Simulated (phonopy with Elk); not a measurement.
# Vibrational modes of SnO

SnO, orthorhombic, space group Pmn2₁ (No. 31), with a = 3.292 Å, b = 5.677 Å and c = 3.709 Å. The arrows show how the atoms move in three of the vibrations at the zone centre; half a period later all arrows turn round. Modes computed with LDA in Elk and phonopy from the forces in 1 × 1 × 1 supercells with displaced atoms (8 × 4 × 6 k-points for the unit cell).

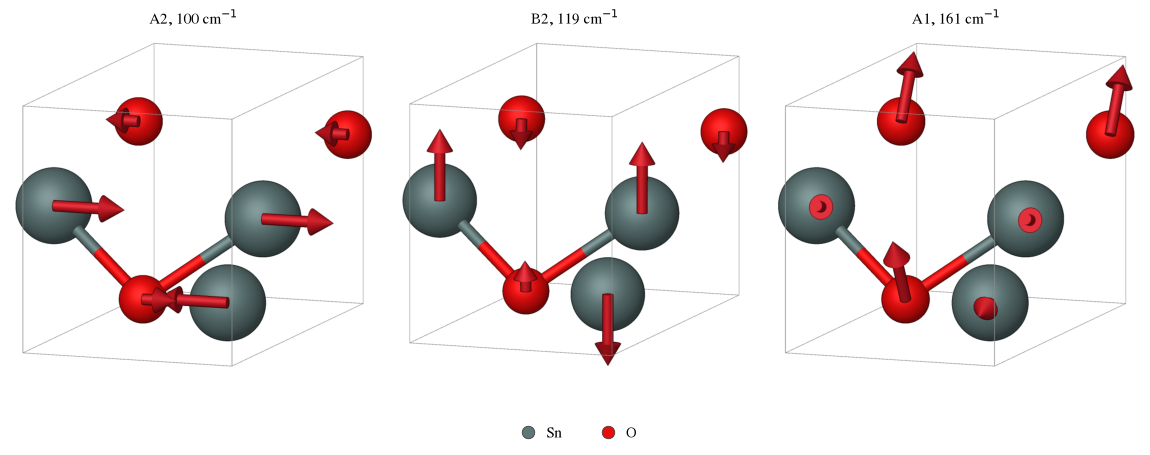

- The A2 mode at 100 cm⁻¹: Sn has 97 % of the kinetic energy.
- The B2 mode at 119 cm⁻¹: Sn has 98 % of the kinetic energy.
- The A1 mode at 161 cm⁻¹: Sn has 61 % of the kinetic energy.

Whether SnO takes this structure at room conditions isn't tested here.

Run time: 7.3 min on 4 threads of AMD EPYC 9R45 (Zen 5), shared host (Elk, forces on displaced supercells, LDA, LAPW, SnO, 4 atoms, k-mesh 8×4×6, supercell 1×1×1).
